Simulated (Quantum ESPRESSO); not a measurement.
# CrTe2: energy against a fixed spin moment

Wanted: E(M) for CrTe2 from a parallel start.

Program: Quantum ESPRESSO 7.5. Level of theory: PBEsol; plane waves with GBRV 1.5 PBEsol potentials, no spin-orbit coupling. Results are calculated unless marked as measured.

## 1. The structure

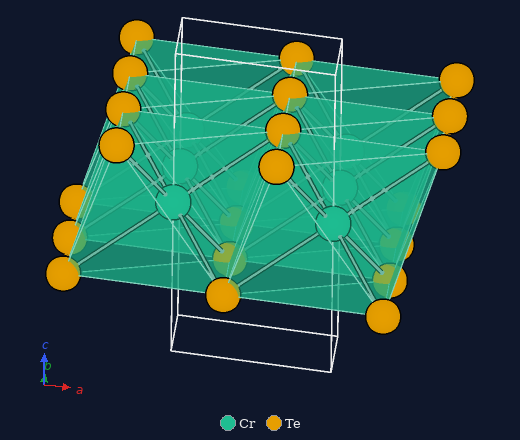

The starting structure, seen slightly off an axis (chromium teal, tellurium orange). 1×2×1 cells are drawn. Some periodic images of atoms are drawn too.

Coordinates:

```cif
data_structure
_symmetry_space_group_name_H-M 'P 1'
_symmetry_Int_Tables_number 1
_cell_length_a 3.8633
_cell_length_b 3.8633
_cell_length_c 6.1996
_cell_angle_alpha 90.000
_cell_angle_beta 90.000
_cell_angle_gamma 120.000
_cell_volume 80.13
loop_
_atom_site_label
_atom_site_type_symbol
_atom_site_fract_x
_atom_site_fract_y
_atom_site_fract_z
_atom_site_occupancy
Cr1 Cr 0.00000 0.00000 0.50000 1
Te2 Te 0.33333 0.66667 0.25212 1
Te3 Te 0.66667 0.33333 0.74788 1
```

The cell comes from Materials Project 2023-11-01, a database of computed structures, and need not be the stable phase.

## 2. No moment imposed

The input, pw.in:

```
&CONTROL
  calculation = 'scf'
  prefix = 'pwscf'
  outdir = './tmp'
  pseudo_dir = './pseudo'
  disk_io = 'nowf'
/
&SYSTEM
  ibrav = 0
  celldm(1) = 8
  nat = 3
  ntyp = 2
  ecutwfc = 40
  ecutrho = 280
  nbnd = 22
  occupations = 'smearing'
  smearing = 'fd'
  degauss = 0.00367493
  nspin = 2
  starting_magnetization(1) = 0.2143
  starting_magnetization(2) = 0
/
&ELECTRONS
  conv_thr = 6d-09
  electron_maxstep = 150
  mixing_beta = 0.3
/
ATOMIC_SPECIES
Cr     51.9961 cr_pbesol_v1.5.uspp.F.UPF
Te    127.6000 te_pbesol_v1.uspp.F.UPF
CELL_PARAMETERS alat
   0.9125628217029    0.0000000000000    0.0000000000000
  -0.4562814108632    0.7903025861580    0.0000000000000
   0.0000000000000    0.0000000000000    1.4644322082627
ATOMIC_POSITIONS crystal
Cr      0.0000000000    0.0000000000    0.5000000000
Te      0.3333333300    0.6666666700    0.2521245300
Te      0.6666666700    0.3333333300    0.7478754700
K_POINTS automatic
6 6 6 0 0 0
```

Command:

```bash
$ OMP_NUM_THREADS=1 mpirun -n 2 pw.x -nk 2 -in pw.in > pw.out
```

The program printed:

```text
Program PWSCF v.7.5 starts

     Message from routine setup:
     using ibrav=0 with symmetry is DISCOURAGED, use correct ibrav instead

     K-points division:     npool     =       2
     Subspace diagonalization in iterative solution of the eigenvalue problem:

     G-vector sticks info
     --------------------
     sticks:   dense  smooth     PW     G-vecs:    dense   smooth      PW
     Sum        1039     583    187                42873    18485    3043

     Using Slab Decomposition

     bravais-lattice index     =            0
     lattice parameter (alat)  =       8.0000  a.u.
     unit-cell volume          =     540.7486 (a.u.)^3
     number of atoms/cell      =            3
     number of atomic types    =            2
     number of electrons       =        26.00
     number of Kohn-Sham states=           22
     kinetic-energy cutoff     =      40.0000  Ry
     charge density cutoff     =     280.0000  Ry
     scf convergence threshold =      6.0E-09
     mixing beta               =       0.3000
     number of iterations used =            8  plain     mixing
     Exchange-correlation= SLA  PW   PSX  PSC
                           (   1   4  10   8   0   0   0)

     celldm(1)=   8.000000  celldm(2)=   0.000000  celldm(3)=   0.000000
     celldm(4)=   0.000000  celldm(5)=   0.000000  celldm(6)=   0.000000

     crystal axes: (cart. coord. in units of alat)
               a(1) = (   0.912563   0.000000   0.000000 )
               a(2) = (  -0.456281   0.790303   0.000000 )
               a(3) = (   0.000000   0.000000   1.464432 )

     reciprocal axes: (cart. coord. in units 2 pi/alat)
               b(1) = (  1.095815  0.632669 -0.000000 )
               b(2) = (  0.000000  1.265338  0.000000 )
               b(3) = (  0.000000 -0.000000  0.682859 )

     PseudoPot. # 1 for Cr read from file:
     cr_pbesol_v1.5.uspp.F.UPF
     Pseudo is Ultrasoft + core correction, Zval = 14.0
     Generated by new atomic code, or converted to UPF format
     Using radial grid of  857 points,  6 beta functions with:
                l(1) =   0
                l(2) =   0
                l(3) =   1
                l(4) =   1
                l(5) =   2
                l(6) =   2
     Q(r) pseudized with  8 coefficients,  rinner =    0.950   0.950   0.950
                                                       0.950   0.950

     PseudoPot. # 2 for Te read from file:
     te_pbesol_v1.uspp.F.UPF
     Pseudo is Ultrasoft + core correction, Zval =  6.0
     Generated by new atomic code, or converted to UPF format
     Using radial grid of  891 points,  5 beta functions with:
                l(1) =   0
                l(2) =   0
                l(3) =   1
                l(4) =   1
                l(5) =   2
     Q(r) pseudized with  6 coefficients,  rinner =    1.800   1.800   1.800
                                                       1.800   1.800

     atomic species   valence    mass     pseudopotential
     Cr               14.00    51.99610     Cr( 1.00)
     Te                6.00   127.60000     Te( 1.00)

     Starting magnetic structure
     atomic species   magnetization
     Cr              0.214
     Te              0.000

     12 Sym. Ops., with inversion, found

   Cartesian axes

     site n.     atom                  positions (alat units)
         1        Cr     tau(   1) = (   0.0000000   0.0000000   0.7322161  )
         2        Te     tau(   2) = (  -0.0000000   0.5268684   0.3692193  )
         3        Te     tau(   3) = (   0.4562814   0.2634342   1.0952129  )

     number of k points=    34  Fermi-Dirac smearing, width (Ry)=  0.0037
                       cart. coord. in units 2pi/alat
        k(    1) = (   0.0000000   0.0000000   0.0000000), wk =   0.0046296
        k(    2) = (   0.0000000   0.0000000   0.1138098), wk =   0.0092593
        k(    3) = (   0.0000000   0.0000000   0.2276195), wk =   0.0092593
        k(    4) = (   0.0000000   0.0000000  -0.3414293), wk =   0.0046296
        k(    5) = (   0.0000000   0.2108897   0.0000000), wk =   0.0277778
        [... 29 further k-points ...]

     Dense  grid:    42873 G-vectors     FFT dimensions: (  40,  40,  64)

     Smooth grid:    18485 G-vectors     FFT dimensions: (  30,  30,  48)

     Generating pointlists ...
     new r_m :   0.2639 (alat units)  2.1114 (a.u.) for type    1
     new r_m :   0.2639 (alat units)  2.1114 (a.u.) for type    2

     Initial potential from superposition of free atoms

     starting charge      24.9996, renormalised to      26.0000

     negative rho (up, down):  9.658E-04 6.224E-04
     Starting wfcs are   18 randomized atomic wfcs +    4 random wfcs

     Self-consistent Calculation

     iteration #  1     ecut=    40.00 Ry     beta= 0.30
     Davidson diagonalization with overlap
     ethr =  1.00E-02,  avg # of iterations =  5.7

     negative rho (up, down):  7.164E-04 9.863E-04

     total energy              =    -228.18216292 Ry
     estimated scf accuracy    <       0.50931231 Ry

     total magnetization       =     2.24 Bohr mag/cell
     absolute magnetization    =     2.88 Bohr mag/cell

     iteration #  2     ecut=    40.00 Ry     beta= 0.30
     Davidson diagonalization with overlap
     ethr =  1.96E-03,  avg # of iterations =  2.0

     negative rho (up, down):  5.199E-04 1.045E-03

     total energy              =    -228.17306600 Ry
     estimated scf accuracy    <       0.85085271 Ry

     total magnetization       =     2.70 Bohr mag/cell
     absolute magnetization    =     3.25 Bohr mag/cell

     iteration #  3     ecut=    40.00 Ry     beta= 0.30
     Davidson diagonalization with overlap
     ethr =  1.96E-03,  avg # of iterations =  1.0

     negative rho (up, down):  2.209E-04 1.312E-03

     total energy              =    -228.27153039 Ry
     estimated scf accuracy    <       0.12031206 Ry

     total magnetization       =     2.28 Bohr mag/cell
     absolute magnetization    =     3.13 Bohr mag/cell

     [... further iterations left out ...]

     iteration #  9     ecut=    40.00 Ry     beta= 0.30
     Davidson diagonalization with overlap
     ethr =  2.16E-08,  avg # of iterations =  2.0

     negative rho (up, down):  0.000E+00 1.830E-03

     total energy              =    -228.28672038 Ry
     estimated scf accuracy    <       0.00000058 Ry

     total magnetization       =     2.46 Bohr mag/cell
     absolute magnetization    =     3.49 Bohr mag/cell

     iteration # 10     ecut=    40.00 Ry     beta= 0.30
     Davidson diagonalization with overlap
     ethr =  2.23E-09,  avg # of iterations =  2.0

     negative rho (up, down):  0.000E+00 1.832E-03

     total energy              =    -228.28672089 Ry
     estimated scf accuracy    <       0.00000021 Ry

     total magnetization       =     2.46 Bohr mag/cell
     absolute magnetization    =     3.50 Bohr mag/cell

     iteration # 11     ecut=    40.00 Ry     beta= 0.30
     Davidson diagonalization with overlap
     ethr =  8.09E-10,  avg # of iterations =  1.6

     negative rho (up, down):  0.000E+00 1.836E-03

     total energy              =    -228.28672102 Ry
     estimated scf accuracy    <       0.00000001 Ry

     total magnetization       =     2.46 Bohr mag/cell
     absolute magnetization    =     3.50 Bohr mag/cell

     iteration # 12     ecut=    40.00 Ry     beta= 0.30
     Davidson diagonalization with overlap
     ethr =  5.47E-11,  avg # of iterations =  3.3

     negative rho (up, down):  0.000E+00 1.837E-03

     Magnetic moment per site  (integrated on atomic sphere of radius R)
     atom   1 (R=0.264)  charge= 12.4952  magn=  2.7419
     atom   2 (R=0.264)  charge=  3.1471  magn= -0.1595
     atom   3 (R=0.264)  charge=  3.1471  magn= -0.1595

     End of self-consistent calculation

     [... lines left out ...]
     the Fermi energy is     7.2543 ev

!    total energy              =    -228.28672111 Ry
     estimated scf accuracy    <          2.1E-09 Ry
     smearing contrib. (-TS)   =      -0.00113381 Ry
     internal energy E=F+TS    =    -228.28558731 Ry

     The total energy is F=E-TS. E is the sum of the following terms:
     one-electron contribution =    -150.15418280 Ry
     hartree contribution      =      83.52382599 Ry
     xc contribution           =     -50.98841545 Ry
     ewald contribution        =    -110.66681504 Ry

     total magnetization       =     2.46 Bohr mag/cell
     absolute magnetization    =     3.50 Bohr mag/cell

     convergence has been achieved in  12 iterations

=------------------------------------------------------------------------------=
   JOB DONE.
=------------------------------------------------------------------------------=
```

It took 54 s on 2 MPI ranks of Intel Xeon Platinum 8259CL at 2.50GHz (Skylake/Cascade Lake), shared host; peak memory 0.33 GiB; 1.8 min of CPU time.

Spin moment in the atom's sphere by atom:

```
atom  spin moment in the atom's sphere (μB)
 Cr1                                   2.74
 Te2                                  -0.16
 Te3                                  -0.16
```

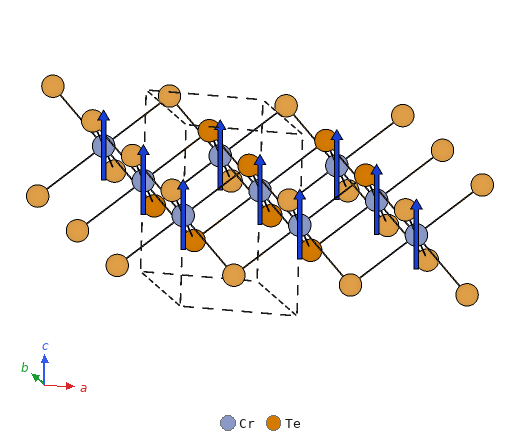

Spin moment in the atom's sphere as arrows, the longest 2.74 μB. Up and down stand for the sign. Arrows give size and sign along the axis of quantisation, drawn up and down the page. 2×2×1 cells are drawn. Some periodic images of atoms are drawn too.

This step gave:

```
smearing term TS       : 0.01543 eV
magnetization          : 2.457 μB
absolute magnetization : 3.499 μB
final state            : ferromagnetic
```

## 3. Moment fixed at 0 μB

The two spin channels are filled to separate Fermi energies, so that the total moment meets the target. Half of the up one less the down one is the slope dE/dM.

pw.in: that of step 2 with these lines changed.

```diff
@@ -19,4 +19,5 @@
   nspin = 2
-  starting_magnetization(1) = 0.2143
+  starting_magnetization(1) = 0.0107
   starting_magnetization(2) = 0
+  tot_magnetization = 0
 /
```

The program printed:

```text
     [... lines left out ...]
Program PWSCF v.7.5 starts
     [... lines left out ...]
     number of atoms/cell      =            3
     [... lines left out ...]
     number of electrons       =        26.00 (up:  13.00, down:  13.00)
     number of Kohn-Sham states=           22
     kinetic-energy cutoff     =      40.0000  Ry
     charge density cutoff     =     280.0000  Ry
     scf convergence threshold =      6.0E-09
     [... lines left out ...]
     12 Sym. Ops., with inversion, found
     [... lines left out ...]
     number of k points=    34  Fermi-Dirac smearing, width (Ry)=  0.0037
     [... lines left out ...]
     iteration # 16     ecut=    40.00 Ry     beta= 0.30
     [... lines left out ...]
     Magnetic moment per site  (integrated on atomic sphere of radius R)
     atom   1 (R=0.264)  charge= 12.4883  magn=  0.0000
     atom   2 (R=0.264)  charge=  3.1260  magn= -0.0000
     atom   3 (R=0.264)  charge=  3.1260  magn= -0.0000
     [... lines left out ...]
     the spin up/dw Fermi energies are     7.5090    7.5091 ev
!    total energy              =    -228.22213309 Ry
     estimated scf accuracy    <          1.7E-09 Ry
     smearing contrib. (-TS)   =      -0.00348848 Ry
     [... lines left out ...]
     total magnetization       =    -0.00 Bohr mag/cell
     absolute magnetization    =     0.00 Bohr mag/cell
     convergence has been achieved in  16 iterations
```

The job ended after 64 s (2 MPI ranks; peak memory 0.33 GiB).

This step gave:

* magnetization: 0 μB
* absolute magnetization: 0 μB
* half the difference of the two Fermi energies: 0 meV
* largest moment: 0 μB

## 4. Moment fixed at 0.553 μB

pw.in: that of step 3 with these lines changed.

```diff
@@ -19,5 +19,5 @@
   nspin = 2
-  starting_magnetization(1) = 0.0107
+  starting_magnetization(1) = 0.0395
   starting_magnetization(2) = 0
-  tot_magnetization = 0
+  tot_magnetization = 0.553
 /
```

The program printed:

```text
     [... lines left out ...]
Program PWSCF v.7.5 starts
     [... lines left out ...]
     number of atoms/cell      =            3
     [... lines left out ...]
     number of electrons       =        26.00 (up:  13.28, down:  12.72)
     number of Kohn-Sham states=           22
     kinetic-energy cutoff     =      40.0000  Ry
     charge density cutoff     =     280.0000  Ry
     scf convergence threshold =      6.0E-09
     [... lines left out ...]
     12 Sym. Ops., with inversion, found
     [... lines left out ...]
     number of k points=    34  Fermi-Dirac smearing, width (Ry)=  0.0037
     [... lines left out ...]
     iteration # 24     ecut=    40.00 Ry     beta= 0.30
     [... lines left out ...]
     Magnetic moment per site  (integrated on atomic sphere of radius R)
     atom   1 (R=0.264)  charge= 12.4904  magn=  0.8887
     atom   2 (R=0.264)  charge=  3.1281  magn= -0.1079
     atom   3 (R=0.264)  charge=  3.1281  magn= -0.1079
     [... lines left out ...]
     the spin up/dw Fermi energies are     7.2509    7.8233 ev
!    total energy              =    -228.22897828 Ry
     estimated scf accuracy    <          2.2E-09 Ry
     smearing contrib. (-TS)   =      -0.00259141 Ry
     [... lines left out ...]
     total magnetization       =     0.55 Bohr mag/cell
     absolute magnetization    =     1.32 Bohr mag/cell
     convergence has been achieved in  24 iterations
```

Wall time 98 s (2 MPI ranks); peak memory 0.34 GiB.

Spin moment in the atom's sphere by atom:

| atom | spin moment in the atom's sphere (μB) |
| --- | --- |
| Cr1 | 0.889 |
| Te2 | -0.108 |
| Te3 | -0.108 |

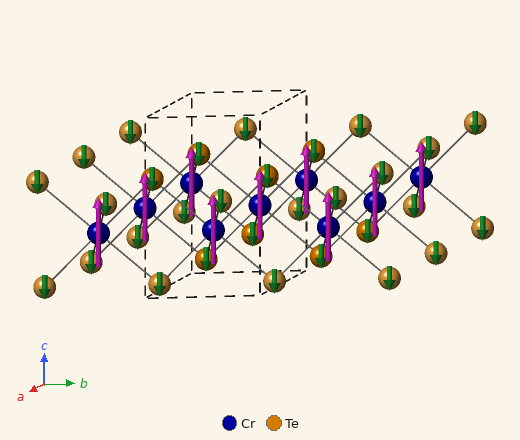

Spin moment in the atom's sphere as arrows, the longest 0.889 μB. Up and down stand for the sign. Arrows give size and sign along the axis of quantisation, drawn up and down the page. Each arrow also spans its atom, so small moments look longer than they are. The two directions have two colours. 2×2×1 cells are drawn. Some periodic images of atoms are drawn too.

Read from the output:

| Property | Result |
| --- | --- |
| magnetization | 0.553 μB |
| absolute magnetization | 1.319 μB |
| half the difference of the two Fermi energies | -286.2 meV |

## 5. Moment fixed at 1.106 μB

pw.in: that of step 4 with these lines changed.

```diff
@@ -14,3 +14,3 @@
   ecutrho = 280
-  nbnd = 22
+  nbnd = 23
   occupations = 'smearing'
@@ -19,5 +19,5 @@
   nspin = 2
-  starting_magnetization(1) = 0.0395
+  starting_magnetization(1) = 0.079
   starting_magnetization(2) = 0
-  tot_magnetization = 0.553
+  tot_magnetization = 1.106
 /
```

The program printed:

```text
     [... lines left out ...]
Program PWSCF v.7.5 starts
     [... lines left out ...]
     number of atoms/cell      =            3
     [... lines left out ...]
     number of electrons       =        26.00 (up:  13.55, down:  12.45)
     number of Kohn-Sham states=           23
     kinetic-energy cutoff     =      40.0000  Ry
     charge density cutoff     =     280.0000  Ry
     scf convergence threshold =      6.0E-09
     [... lines left out ...]
     12 Sym. Ops., with inversion, found
     [... lines left out ...]
     number of k points=    34  Fermi-Dirac smearing, width (Ry)=  0.0037
     [... lines left out ...]
     iteration # 15     ecut=    40.00 Ry     beta= 0.30
     [... lines left out ...]
     Magnetic moment per site  (integrated on atomic sphere of radius R)
     atom   1 (R=0.264)  charge= 12.4904  magn=  1.7029
     atom   2 (R=0.264)  charge=  3.1350  magn= -0.2005
     atom   3 (R=0.264)  charge=  3.1350  magn= -0.2005
     [... lines left out ...]
     the spin up/dw Fermi energies are     7.1031    8.0598 ev
!    total energy              =    -228.24509180 Ry
     estimated scf accuracy    <          5.4E-09 Ry
     smearing contrib. (-TS)   =      -0.00226110 Ry
     [... lines left out ...]
     total magnetization       =     1.11 Bohr mag/cell
     absolute magnetization    =     2.50 Bohr mag/cell
     convergence has been achieved in  15 iterations
```

Wall time 64 s (2 MPI ranks); peak memory 0.39 GiB.

Numbers from this step:

```yaml
magnetization: 1.106 μB
absolute_magnetization: 2.496 μB
half_the_difference_of_the_two_fermi_energies: -478.4 meV
largest_moment: 1.703 μB
```

## 6. E(M)

The runs not shown differ in the target, the start and the number of states alone. The point at 2.46 μB is the free run, entered with slope zero.

Energy over the lowest against total spin moment:

| total spin moment (μB a cell) | energy over the lowest (meV a cell) |
| --- | --- |
| 0.00 | 879 |
| 0.55 | 786 |
| 1.11 | 566 |
| 1.66 | 282 |
| 2.21 | 25.0 |
| 2.46 | 0 |
| 2.77 | 24.5 |
| 3.32 | 213 |

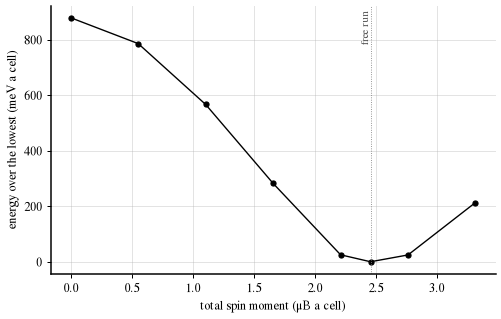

Energy over the lowest against total spin moment.

The dE/dM by total spin moment:

| total spin moment (μB a cell) | dE/dM (meV/μB) |
| --- | --- |
| 0.00 | -0.0438 |
| 0.55 | -286 |
| 1.11 | -478 |
| 1.66 | -522 |
| 2.21 | -288 |
| 2.46 | 0 |
| 2.77 | 148 |
| 3.32 | 531 |

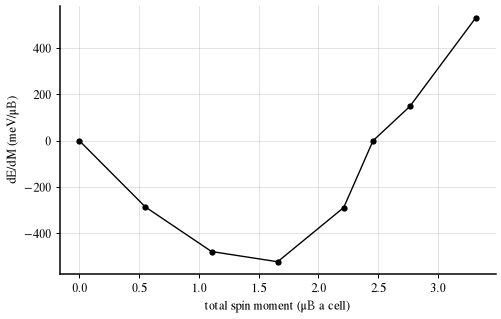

dE/dM against total spin moment.

Table of largest site moment by total spin moment:

| total spin moment (μB a cell) | largest site moment (μB) |
| --- | --- |
| 0.00 | 4.4e-5 |
| 0.55 | 0.889 |
| 1.11 | 1.70 |
| 1.66 | 2.31 |
| 2.21 | 2.66 |
| 2.46 | 2.74 |
| 2.77 | 2.83 |
| 3.32 | 2.96 |

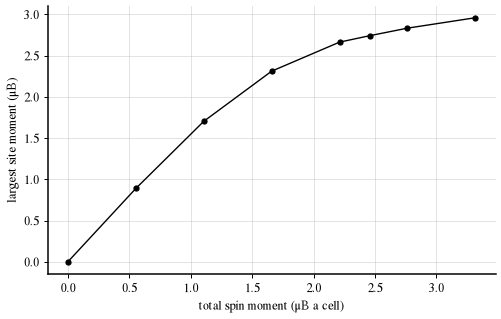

Largest site moment against total spin moment.

## 7. Summary of results

| Quantity | Value |
| --- | --- |
| moment of the free run | 2.46 μB a cell |
| energy at zero total moment | 879 meV a cell over the lowest |
| ΔE/ΔM² from the lowest point to 2.77 and to 2.21 μB | 259 and 416 meV/μB² |

What this shows: At zero total moment the site moments vanish, so the 879 meV a cell is the energy of forming them. The points show one minimum alone. The cell holds one seeded atom, so opposed orders, which may lie lower, cannot form in it.

[Logs and program files are shortened in this print: banners, set-up blocks, solver, clock and traceback lines can be left out without a mark of their own.]

[Logs are printed without paths, hosts, clocks, repeated set-up lines and the standing remarks that a program may print on its own settings, such as how far it seeks lower states.]

[Hosts, paths, dates, database ids (printed as entryN), source tags and the programs' standing remarks are cut or masked in the printed files.]

[Where a cell is said to come from a database of computed structures, the database is the Materials Project.]
